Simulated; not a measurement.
# PH4+ (singlet): correlated methods under varied settings

What do other methods and options give for PH4+ (singlet) at this geometry, and how long do they take?

The runs use an electronic-structure code, Gaussian basis; the settings change from run to run.

10 further runs of the same task are left out: 4 that didn't finish, 6 set aside as unsound or not needed.

## 1. The geometry

The geometry is a PBE0/def2-TZVP stationary point (not a proven minimum).

5 atoms, charge 1, spin multiplicity 1.

Atoms are counted from 1 here; the program's logs count them from 0.

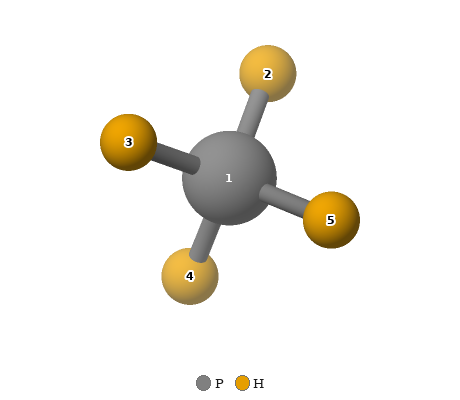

The structure; phosphorus grey, hydrogen amber; atoms are numbered from 1 in the order of the file.

## 2. CCSDT on RHF/def2-SVP

Input file in.yaml:

```yaml
crystal:
  periodic: [false, false, false]
  atoms:
    - {symbol: P, position_ang: [0.000000, 0.000000, 0.000000]}
    - {symbol: H, position_ang: [0.807173, 0.810283, 0.808501]}
    - {symbol: H, position_ang: [-0.810979, -0.806178, 0.808796]}
    - {symbol: H, position_ang: [-0.806323, 0.807018, -0.812604]}
    - {symbol: H, position_ang: [0.810129, -0.811123, -0.804693]}
basis:
  gaussian: {orbitals: def2-SVP}
total_charge: 1
magnetization: {spin_polarized: false}
correlation: {method: ccsdt, electrons: outside_noble_gas}
```

Command:

```bash
$ dft run in.yaml --threads 1 --pin off --events-out ev --progress --plain --max-ram 2393MiB
```

What it wrote:

```text
Functional definition: HF
  name "HF"
  cite "Fock, Z. Phys. 61, 126 (1930) doi:10.1007/BF01340294"
  parent pbe
  exchange = exact_x
  correlation = 0
645 factors; integrals over basis functions are off by at most 1.2e-7 eV
mean field evaluation 1: about -9324.0590 eV, gradient 1.2e1 eV
mean field evaluation 2: about -9324.0597 eV, gradient 1.2e1 eV
mean field evaluation 4: about -9324.7859 eV, gradient 8.4e-1 eV
mean field evaluation 8: about -9324.7911 eV, gradient 1.5e-6 eV
mean field -9324.79114745 eV, -342.6797540983 hartree, gradient 1.8e-6 eV, S^2 0.000000; 0 other end points of the search recorded, 0 dependent functions left out
5 core orbitals not correlated: weight in the atoms' cores, before any rotation towards them, 1.000 or more for the frozen orbitals, at most 0.000 for the correlated occupied ones
reference -9324.79114745 eV, -342.6797540983 hartree; 4, 4 occupied and 29, 29 virtual orbitals, 645 factors
second order -3.51729276 eV of doubles, -0.00000000 eV of singles
cycle   1  -4.10823137 eV  change   -5.9e-1 eV  update   5.6e-2
cycle   2  -4.39565176 eV  change   -2.9e-1 eV  update   2.1e-2
cycle   3  -4.41503464 eV  change   -1.9e-2 eV  update   5.2e-3
cycle   4  -4.41589108 eV  change   -8.6e-4 eV  update   1.8e-3
cycle   5  -4.41536906 eV  change    5.2e-4 eV  update   3.5e-4
cycle   6  -4.41521129 eV  change    1.6e-4 eV  update   9.1e-5
cycle   7  -4.41524828 eV  change   -3.7e-5 eV  update   2.2e-5
cycle   8  -4.41525676 eV  change   -8.5e-6 eV  update   5.7e-6
cycle   9  -4.41525397 eV  change    2.8e-6 eV  update   1.8e-6
cycle  10  -4.41525378 eV  change    1.9e-7 eV  update   4.5e-7
Total energy: -9329.20640123 eV, -342.8420116820 hartree
```

It took 0.76 s on 1 thread of Arm Neoverse V2, shared host.

From the report: correlation -4.4153 eV; T1 0.009; largest double amplitude 0.05.

## 3. CCSD(T) on UHF/def2-SVPD

Changes to in.yaml since step 2:

```diff
@@ -9,5 +9,6 @@
 basis:
-  gaussian: {orbitals: def2-SVP}
+  gaussian: {orbitals: def2-SVPD}
 total_charge: 1
-magnetization: {spin_polarized: false}
-correlation: {method: ccsdt, electrons: outside_noble_gas}
+magnetization: {spin_polarized: true, initial_magnetization: 0}
+correlation: {method: ccsd_t, electrons: outside_noble_gas}
+scf: {omitted_lower_state_checks: [cluster_reference]}
```

The command is unchanged.

What it wrote (excerpt; [...] marks lines left out):

```text
Functional definition: HF
  name "HF"
  cite "Fock, Z. Phys. 61, 126 (1930) doi:10.1007/BF01340294"
  parent pbe
[...]
539 factors; integrals over basis functions are off by at most 5.9e-4 eV
[...]
mean field -9324.92407895 eV, -342.6846392408 hartree, gradient 2.0e-6 eV, S^2 0.000000; 0 other end points of the search recorded, 0 dependent functions left out
5 core orbitals not correlated: weight in the atoms' cores, before any rotation towards them, 1.000 or more for the frozen orbitals, at most 0.000 for the correlated occupied ones
reference -9324.92407895 eV, -342.6846392408 hartree; 4, 4 occupied and 47, 47 virtual orbitals, 539 factors
second order -3.61817541 eV of doubles, -0.00000000 eV of singles
cycle   1  -4.22288308 eV  change   -6.0e-1 eV  update   5.3e-2
[...]
cycle   8  -4.43536755 eV  change   -6.3e-7 eV  update   2.7e-6
perturbative correction -0.09622232 eV, -0.0035361050 hartree
Total energy: -9329.45566881 eV, -342.8511720967 hartree
Checks for a lower state left out: cluster_reference
```

It took 0.84 s on 1 thread of Arm Neoverse V2, shared host.

From the report: ⟨S²⟩ of the determinant 0.000 (pure singlet: 0.00); correlation -4.5316 eV; T1 0.011; largest double amplitude 0.04.

## 4. BCCD(T)/def2-mTZVP

Changes to in.yaml since step 3:

```diff
@@ -9,6 +9,8 @@
 basis:
-  gaussian: {orbitals: def2-SVPD}
+  gaussian: {orbitals: def2-mTZVP}
 total_charge: 1
 magnetization: {spin_polarized: true, initial_magnetization: 0}
-correlation: {method: ccsd_t, electrons: outside_noble_gas}
+hamiltonian: {xc: {name: PBE0}}
+correlation: {method: bccd_t, electrons: valence}
 scf: {omitted_lower_state_checks: [cluster_reference]}
+output: {forces: true}
```

Launched as before.

What it wrote (excerpt; [...] marks lines left out):

```text
Functional definition: PBE0
  name "PBE0"
  cite "Adamo & Barone, J. Chem. Phys. 110, 6158 (1999) doi:10.1063/1.478522"
  cite "Perdew, Burke & Ernzerhof, Phys. Rev. Lett. 77, 3865 (1996) doi:10.1103/PhysRevLett.77.3865"
  parent pbe
[...]
321 factors; integrals over basis functions are off by at most 6.7e-4 eV
[...]
mean field -9341.89161075 eV, -343.3081845335 hartree, gradient 3.0e-6 eV, S^2 0.000000; 0 other end points of the search recorded, 0 dependent functions left out
5 core orbitals not correlated: weight in the atoms' cores, before any rotation towards them, 1.000 or more for the frozen orbitals, at most 0.000 for the correlated occupied ones
reference -9327.34095206 eV, -342.7734576895 hartree; 4, 4 occupied and 25, 25 virtual orbitals, 321 factors
second order -2.95688505 eV of doubles, -0.11718344 eV of singles
cycle   1  -3.47784285 eV  change   -4.1e-1 eV  update   4.9e-2
[...]
cycle   8  -3.66408251 eV  change   -8.3e-7 eV  update   1.9e-6
perturbative correction -0.07990160 eV, -0.0029363297 hartree
[...]
Total energy: -9331.08493617 eV, -342.9110465677 hartree
Atom 0 at     0.000000     0.000000     0.000000 Å, force    -0.000000     0.000000     0.000005 eV/Å
Atom 1 at     0.807173     0.810283     0.808501 Å, force     0.025600     0.025698     0.025642 eV/Å
Atom 2 at    -0.810979    -0.806178     0.808796 Å, force    -0.025720    -0.025568     0.025651 eV/Å
Atom 3 at    -0.806323     0.807018    -0.812604 Å, force    -0.025576     0.025598    -0.025774 eV/Å
Atom 4 at     0.810129    -0.811123    -0.804693 Å, force     0.025696    -0.025728    -0.025523 eV/Å
Dipole moment:    -0.000000     0.000000     0.000000 e Å
Checks for a lower state left out: cluster_reference
```

It took 1.9 s on 1 thread of Arm Neoverse V2, shared host.

From the report: ⟨S²⟩ of the determinant 0.000 (pure singlet: 0.00); correlation -3.7440 eV; largest double amplitude 0.04.

## 5. CASSCF(2,10)/6-31G

Changes to in.yaml since step 4:

```diff
@@ -9,8 +9,5 @@
 basis:
-  gaussian: {orbitals: def2-mTZVP}
+  gaussian: {orbitals: 6-31G}
 total_charge: 1
-magnetization: {spin_polarized: true, initial_magnetization: 0}
-hamiltonian: {xc: {name: PBE0}}
-correlation: {method: bccd_t, electrons: valence}
-scf: {omitted_lower_state_checks: [cluster_reference]}
+correlation: {active_space: {window: {electrons: 2, orbitals: 10}}}
 output: {forces: true}
```

Launched as before.

What it wrote (excerpt; [...] marks lines left out):

```text
Functional definition: HF
  name "HF"
  cite "Fock, Z. Phys. 61, 126 (1930) doi:10.1007/BF01340294"
  parent pbe
[...]
268 factors; integrals over basis functions are off by at most 2.2e-4 eV
[...]
mean field -9325.25372286 eV, -342.6967534310 hartree, gradient 2.5e-6 eV, S^2 0.000000; 0 other end points of the search recorded, 0 dependent functions left out
reference -9325.25372286 eV, -342.6967534310 hartree; 9, 9 occupied and 12, 12 virtual orbitals, 268 factors
state -9325.75901661 eV, -342.7153226338 hartree
[...]
WARN: the results are in doubt because the forces break the atoms' symmetry
Total energy: -9325.75901661 eV, -342.7153226338 hartree
Atom 0 at     0.000000     0.000000     0.000000 Å, force     0.281765    -0.282007     0.283964 eV/Å
Atom 1 at     0.807173     0.810283     0.808501 Å, force    -0.060159    -0.055777    -0.060272 eV/Å
Atom 2 at    -0.810979    -0.806178     0.808796 Å, force     0.055829     0.060090    -0.060293 eV/Å
Atom 3 at    -0.806323     0.807018    -0.812604 Å, force    -0.217066     0.217253    -0.218756 eV/Å
Atom 4 at     0.810129    -0.811123    -0.804693 Å, force    -0.060368     0.060441     0.055358 eV/Å
Dipole moment:     0.003824    -0.003828     0.003854 e Å
In doubt: the forces break the atoms' symmetry
```

Run time: 1.3 s. Hardware: 1 thread of Arm Neoverse V2, shared host.

From the report: 100 determinants; active occupations 1.97, 0.02, 0.00, 0.00, 0.00, 0.00, 0.00, 0.00, 0.00, 0.00. The program marks this result as in doubt; its last lines say why.

## 6. NEVPT4(SD)(4,5)/STO-3G

Changes to in.yaml since step 5:

```diff
@@ -9,5 +9,5 @@
 basis:
-  gaussian: {orbitals: 6-31G}
+  gaussian: {orbitals: STO-3G}
 total_charge: 1
-correlation: {active_space: {window: {electrons: 2, orbitals: 10}}}
-output: {forces: true}
+correlation: {method: fic_nevpt4_sd, electrons: outside_noble_gas, active_space: {window: {electrons: 4, orbitals: 5}}}
+accuracy: high
```

Same command.

What it wrote (excerpt; [...] marks lines left out):

```text
Functional definition: HF
  name "HF"
  cite "Fock, Z. Phys. 61, 126 (1930) doi:10.1007/BF01340294"
  parent pbe
[...]
204 factors; integrals over basis functions are off by at most 9.6e-9 eV
[...]
mean field -9225.31859491 eV, -339.0242052173 hartree, gradient 8.6e-9 eV, S^2 0.000000; 0 other end points of the search recorded, 0 dependent functions left out
reference -9225.31859491 eV, -339.0242052173 hartree; 9, 9 occupied and 4, 4 virtual orbitals, 204 factors
state -9226.24981180 eV, -339.0584268069 hartree
state -9226.24981180 eV, -339.0584268069 hartree; corrected -9227.25113904 eV, -339.0952249041 hartree
state -9226.24981148 eV, -339.0584267953 hartree
state -9226.24981148 eV, -339.0584267953 hartree; corrected -9227.25113900 eV, -339.0952249028 hartree
state -9226.24981180 eV, -339.0584268069 hartree; corrected -9227.25113904 eV, -339.0952249041 hartree
Total energy: -9227.25113904 eV, -339.0952249041 hartree
```

Wall time 0.54 s (1 thread of Arm Neoverse V2, shared host).

From the report: 28 determinants; active occupations 1.98, 1.97, 0.03, 0.02, 0.00.

## 7. The runs in one table

 † marks a result that the program doubts.

```tsv
level	correlated	functions	energy (eV)	time
CCSDT on RHF/def2-SVP	outside noble gas	38	-9329.2064	0.76 s
CCSD(T) on UHF/def2-SVPD	outside noble gas	56	-9329.4557	0.84 s
BCCD(T)/def2-mTZVP (on PBE0 orbitals)	valence	34	-9331.0849	1.9 s
CASSCF(2,10)/6-31G †		21	-9325.7590	1.3 s
NEVPT4(SD)(4,5)/STO-3G	outside noble gas	13	-9227.2511	0.54 s
```

## 8. Results

| quantity | value |
| --- | --- |
| runs | 5 |
| quickest | NEVPT4(SD)(4,5)/STO-3G, 0.54 s |
| slowest | BCCD(T)/def2-mTZVP (on PBE0 orbitals), 1.9 s |

**Reading.** Total energies in different bases, with other cores or another treatment of relativity can't be set against each other. BCCD(T)/def2-mTZVP (on PBE0 orbitals) took 3 times as long as NEVPT4(SD)(4,5)/STO-3G; the jobs differ in more than the method.
